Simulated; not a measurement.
Single-point calculation of KCl

System: KCl (2 atoms in the cell).
Method: DFT PBE, scalar-relativistic, plane waves, PAW, no spin polarisation.

The structure derives from an entry of the Crystallography Open Database. It belongs to a series of runs on one base structure; here: bands on a fine mesh, Fermi surface.

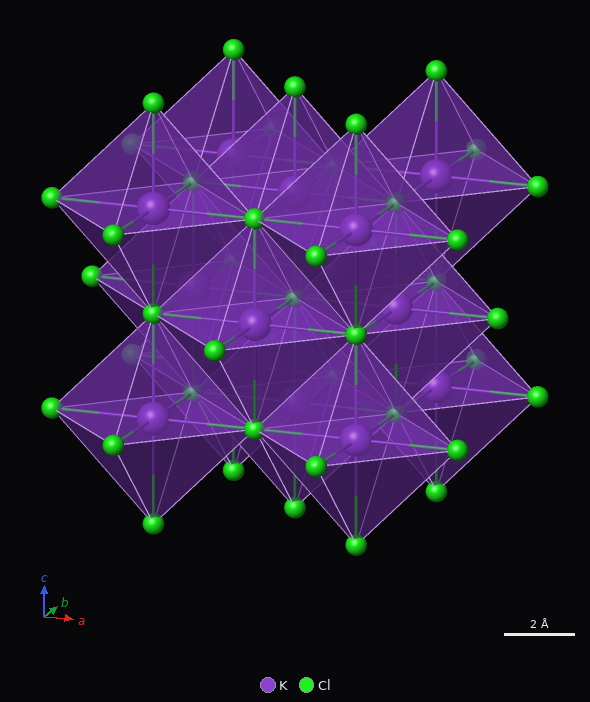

**Figure 1.** The structure (polyhedral view of the cell 4 times as large as that of the calculation, set on its symmetry axes, seen slightly off an axis; polyhedra are completed across the faces of the cell). An atom can appear more than once, as a periodic image.

**Key numbers**

| quantity | value |
| --- | --- |
| outcome | converged |
| space group (tolerance 0.01 Å) | Fm-3m (225) |
| electrons treated | 16 |
| free energy | −2621.2224 eV |
| Fermi energy | 3.372 eV |
| gap on the k-point mesh | 5.16 eV |
| pressure | 0.58 GPa |
| largest force (length of the vector) | under 0.001 eV/Å |
| hardware | 4 threads of Arm Neoverse V2, 24 GiB of memory available, shared host |
| wall time | 1.5 s (CPU time 5.5 s) |
| peak memory | 0.34 GiB |

**Input**
```yaml
crystal:
  lattice:
    - [0.0, 3.1560997118, 3.1560997118]
    - [3.1560997118, 0.0, 3.1560997118]
    - [3.1560997118, 3.1560997118, 0.0]
  atoms:
    - { symbol: K, position: [0.0, 0.0, 0.0] }
    - { symbol: Cl, position: [0.5, 0.5, 0.5] }
basis:
  ecutwfc: 420
  ecutrho_ratio: 4
kpoints:
  mp_grid: { grid: [10, 10, 10] }
hamiltonian:
  xc: pbe
scf:
  occupations: { method: gaussian, width: 0.05 }
output:
  forces: true
  stress: true
  eigenvalues: true
  eigenstates:
    nscf_kmesh: { grid: [16, 16, 16] }
    de_dk: true
    e_range: [-2.5, 7.657440860357]
  write_density: true
  write_potential: true
  elf: true
  volumetric_format: npy
```

Launched with:
```bash
dft run input.yaml --threads 4 --pin off --max-ram 9216MiB --backend cpu --events-out ev --progress --plain --runs-dir out
```

**Log**
```
Engine: dft, aarch64-unknown-linux-gnu
Pseudopotentials: kind: paw
Pseudopotential: K, paw, valence charge 9, recommended cutoff 420 eV (normal), K.paw
Pseudopotential: Cl, paw, valence charge 7, recommended cutoff 420 eV (normal), Cl.paw
Functional definition: PBE
  parameter kappa = 0.804
  parameter beta = 0.06672455060314922
  exchange = pbe_x(kappa = kappa, mu = beta*pi^2/3)
  correlation = pbe_c(beta = beta)
Crystal: 2 atoms, lattice volume = 62.876 Å³
Basis set: ecut = 420 eV, 1243 PW (Γ), exchange–correlation on 60×60×60 points (8 copies of the dense FFT grid, shifted against one another)
Bands: 12, of which v1, the nominal top of the filled ones, is band 8 counted from 1 (7 counted from 0)
Symmetry: 48 space group operations
Space group: Fm-3m (ITA 225), of the structure as read, at distance tolerance 4.0e-5 Å
k-points: 47 of 1000
Non-local potential: K, projectors of the file, l = 0: 3, l = 1: 2, l = 2: 2
Non-local potential: Cl, projectors of the file, l = 0: 2, l = 1: 2, l = 2: 2
PAW form: soft (Blöchl's): semilocal exchange-correlation on the pseudo side does not see the compensation charge
PAW one-centre angular grid: K, 110 points (default); XC on 64 Gauss nodes
PAW one-centre angular grid: Cl, 110 points (default); XC on 64 Gauss nodes
Initial density: superposition of atomic densities (neutral atoms: chi_scale 0, normalization atom), corrected by the library's trained network
Initial wavefunctions: pseudopotential atomic-orbital guess
Functional: x = pbe(κ = 0.804, μ = 0.2195149727645171), c = pbe(β = 0.06672455060314922)
SCF iter   1: F=—  HF=-2621.222666 eV  |F-HF|=—  |Δ(HF+E_count)|=         —  Δρ=2.17e-4  dr2=1.99e-5  ethr=1.77e-3  ⟨swp⟩=6.0  Hψ=3563  notcnv=0
preconditioner: auto → none  [insulator: Δε(μ)=5.150 eV  Ē_g=15.257 eV  σ=0.050 eV  W_gap=1.00  n_scr=14 (ndim 8)  ℏωp=17.5 eV  f_vac=0.084  D(μ)=0.00/eV (n_scr^D=0)  ε∞_Penn≈2.3]
SCF iter   2: F=—  HF=-2621.222456 eV  |F-HF|=—  |Δ(HF+E_count)|=   2.10e-4  Δρ=2.22e-4  dr2=4.38e-5  ethr=1.24e-7  ⟨swp⟩=3.4  Hψ=1576  notcnv=0
SCF iter   3: F=—  HF=-2621.222446 eV  |F-HF|=—  |Δ(HF+E_count)|=   1.02e-5  Δρ=8.25e-5  dr2=4.28e-6  ethr=1.24e-7  ⟨swp⟩=2.0  Hψ=869  notcnv=0
SCF iter   4: F=—  HF=-2621.222449 eV  |F-HF|=—  |Δ(HF+E_count)|=   2.37e-6  Δρ=1.83e-5  dr2=1.92e-7  ethr=2.68e-8  ⟨swp⟩=2.0  Hψ=893  notcnv=0
SCF iter   5: F=—  HF=-2621.222449 eV  |F-HF|=—  |Δ(HF+E_count)|=   5.26e-7  Δρ=8.32e-6  dr2=5.63e-8  ethr=1.20e-9  ⟨swp⟩=3.0  Hψ=893  notcnv=0
SCF iter   6: F=—  HF=-2621.222449 eV  |F-HF|=—  |Δ(HF+E_count)|=   1.41e-8  Δρ=3.49e-7  dr2=6.21e-11  ethr=3.52e-10  ⟨swp⟩=2.0  Hψ=745  notcnv=0
SCF iter   7: F=-2621.222449 eV  HF=-2621.222449 eV  |F-HF|=6.37e-12  |Δ(HF+E_count)|=  9.69e-11  Δρ=1.01e-7  dr2=9.48e-12  ethr=1.00e-12  ⟨swp⟩=6.0  Hψ=2385  notcnv=0
SCF 1 converged in 7 iterations: F = -2621.222449 eV  dr2 = 9.48e-12
  greatest PAW one-centre occupation: 0.987 electrons in one spin orbital (limit 2), on the K atom at site 0 (counted from 0), in its partial waves of l = 0
NSCF: frozen V_eff on 145 k-points
SCF converged after 7 iterations
Free energy (F): -2621.222449 eV
Harris-Foulkes:  -2621.222449 eV  (|F-HF|=6.37e-12)
Internal energy: -2621.222449 eV  (E = F + TS)
E sigma→0 (E₀):  -2621.222449 eV
Fermi energy:    3.371649 eV
--- Per-component energies (eV) ---
  E_band       = -132.626912
  E_kinetic    = 416.178320
  E_local      = -839.181657  (includes V_loc(G=0)·N_el)
  E_nonlocal   = 41.046670
  E_hartree    = 281.586929
  E_xc         = -243.217602
  E_vxc        = -288.080707  (∫ρ·V_xc dr)
  E_paw        = -1441.174521  (= ΣΔE_a)
  E_vpaw       = -25.763446  (= ΣTr[D̂ρ^β])
  E_aug_tail   = 0.000086  (compensation charges beyond the density's cutoff)
  E_ewald      = -836.460674
  E_smearing   = -0.000000  (= −TS)
  E_closure    = 0.000000  (closes the sum)
  Σ components = -2621.222449   (vs F -2621.222449, Δ=0.00e0)
--- Forces (eV/Å), atoms counted from 1 ---
  atom   1  K     -0.00000000    -0.00000000    -0.00000000
  atom   2  Cl     0.00000000    -0.00000000     0.00000000
  max |Σ_I F_I| component: 1.59e-29 eV/Å
--- Stress (GPa, compression-positive) ---
        0.577189      -0.000000       0.000000
        0.000000       0.577189       0.000000
        0.000000       0.000000       0.577189
  P = ⅓ Tr σ = 0.5772 GPa (5.772 kbar)
--- Band table (eV; the first three rows and the last of 47) ---
  k-point 0: bands = ["-26.4216", "-11.3142", "-9.8826", "-9.8826", "-9.8826", "0.7927", "0.7927", "0.7927", "5.9501", "9.1508", "9.1508", "9.1508"]
  k-point 1: bands = ["-26.4206", "-11.3339", "-9.8834", "-9.8834", "-9.8579", "0.6688", "0.7603", "0.7603", "6.1928", "9.0691", "9.2745", "9.2745"]
  k-point 2: bands = ["-26.4181", "-11.3828", "-9.8857", "-9.8857", "-9.7959", "0.3775", "0.6777", "0.6777", "6.8165", "8.9497", "9.6326", "9.6326"]
  k-point 46: bands = ["-26.4084", "-11.3027", "-9.9905", "-9.9648", "-9.8083", "0.2635", "0.3385", "0.3935", "8.3231", "9.3298", "10.0143", "10.7476"]
--- Fermi surface from the table of eigenstates not read: on its mesh, or on one of the eight of every second point, the electrons fill whole bands (an insulator's do; a metal wants a denser output.eigenstates.nscf_kmesh) ---
```

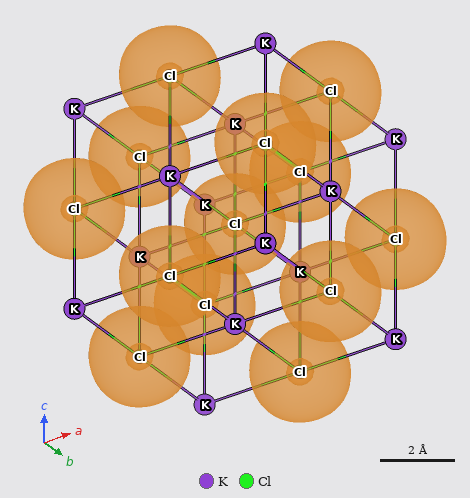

**Figure 2.** Isosurface of the ELF at 0.65 (orange), seen at an oblique angle. Core shells and regions of very low density are left out. Sticks mark near contacts. The outline is the cell set on symmetry axes. Profiles from the grid: K–Cl (3.16 Å): the ELF is about 0.05 at the midpoint, which marks ionic bonding with no shared pair. Core electrons are frozen (PAW), so the fields are smoothed inside the atomic spheres.

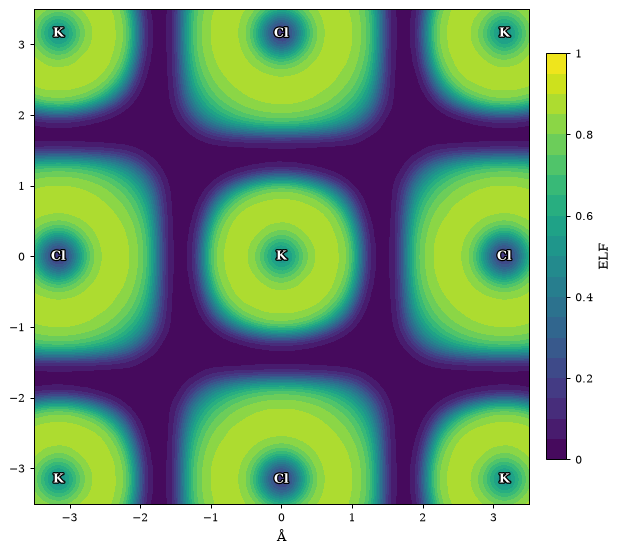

**Figure 3.** Electron localisation function on the (001) plane of the conventional cell. Atoms in the plane: K and Cl. K–Cl (3.16 Å): the ELF is about 0.05 at the midpoint (a closed-shell, largely ionic contact). The strong features right at K lie inside the PAW spheres (semicore, d or f shells) and say nothing about bonding.

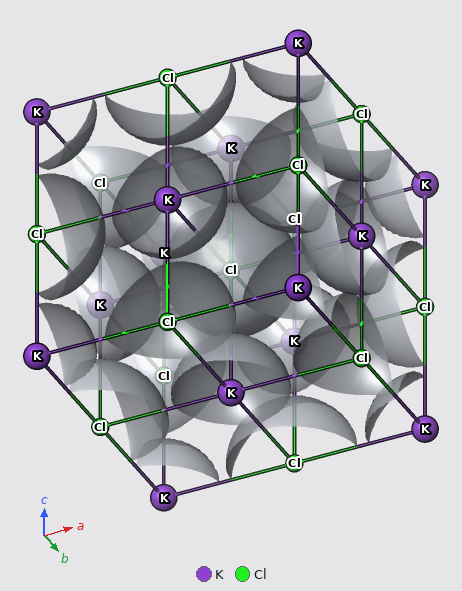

**Figure 4.** Isosurface of the valence charge density (pseudo) at 0.1 e/Å³ (grey), seen at an oblique angle. Sticks mark near contacts. The outline is the cell set on symmetry axes. At this value the density breaks into separate islands; it holds about 90 % of the electrons treated as valence (semicore included). It is pinched off along the K–Cl (3.16 Å) contacts. On the grid the lowest density along these lines, outside the cores, is 0.08 e/Å³ (K–Cl, 3.16 Å).
